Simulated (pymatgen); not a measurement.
# ScV₂Ga₄: X-ray and neutron lines compared

ScV₂Ga₄ in the tetragonal space group I4/mmm, a = 6.454 Å and c = 5.149 Å (computed by DFT). The two patterns below are simulations from the same structure, for Cu Kα radiation (1.5418 Å) and neutrons of 1.494 Å (without magnetic scattering). The axis Q = 4π sin θ/λ doesn’t depend on the wavelength, so lines of the same planes stand at the same place.

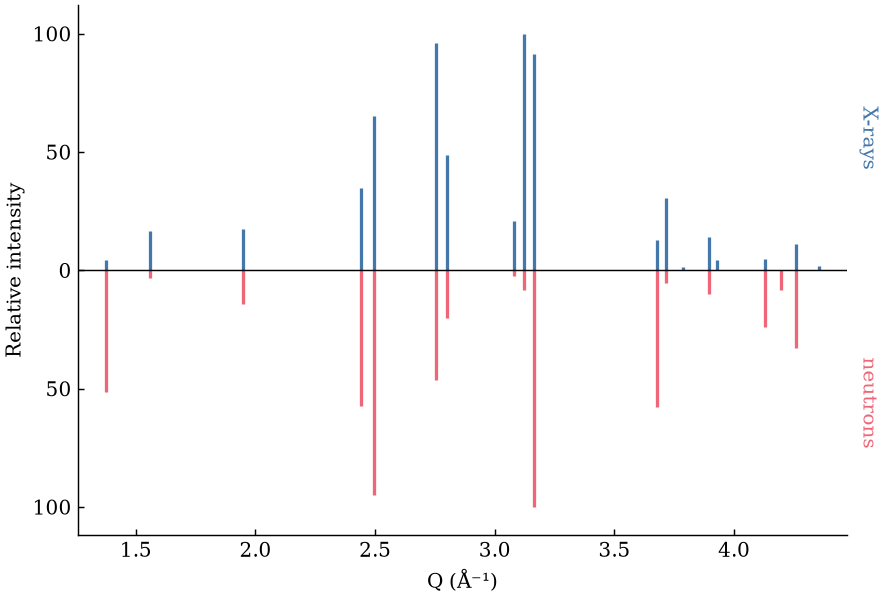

In the range that both cover, (202) (d = 2.013 Å) is the strongest line with X-rays and (301) (d = 1.985 Å) with neutrons. (110) goes from 4 % with X-rays to 51 % with neutrons. (202) goes from 100 % with X-rays to 8 % with neutrons. X-rays scatter from electrons, so Ga with 31 of them outweighs Sc with 21, and the atoms' scattering falls off towards high Q. Neutrons scatter from nuclei, without such a fall-off, and with scattering lengths that have nothing to do with the number of electrons: 7.3 fm for Ga, −0.4 fm for V and 12.3 fm for Sc. The negative sign of V means a phase opposite to that of the other nuclei. The X-ray pattern was computed with the atoms at rest, the neutron pattern with B factors of 0.4 to 0.6 Å². Both patterns are scaled to their strongest line in the range shown; lines under about 2 % are missing. Whether ScV₂Ga₄ takes this structure at room conditions isn't tested here.

Measured cost of the runs behind these results (pymatgen, ScV2Ga4), all on 1 thread of Arm Neoverse V2, shared host:

| run | wall time |
| --- | --- |
| X-ray powder pattern | 1.3 s |
| neutron powder pattern | 1.3 s |
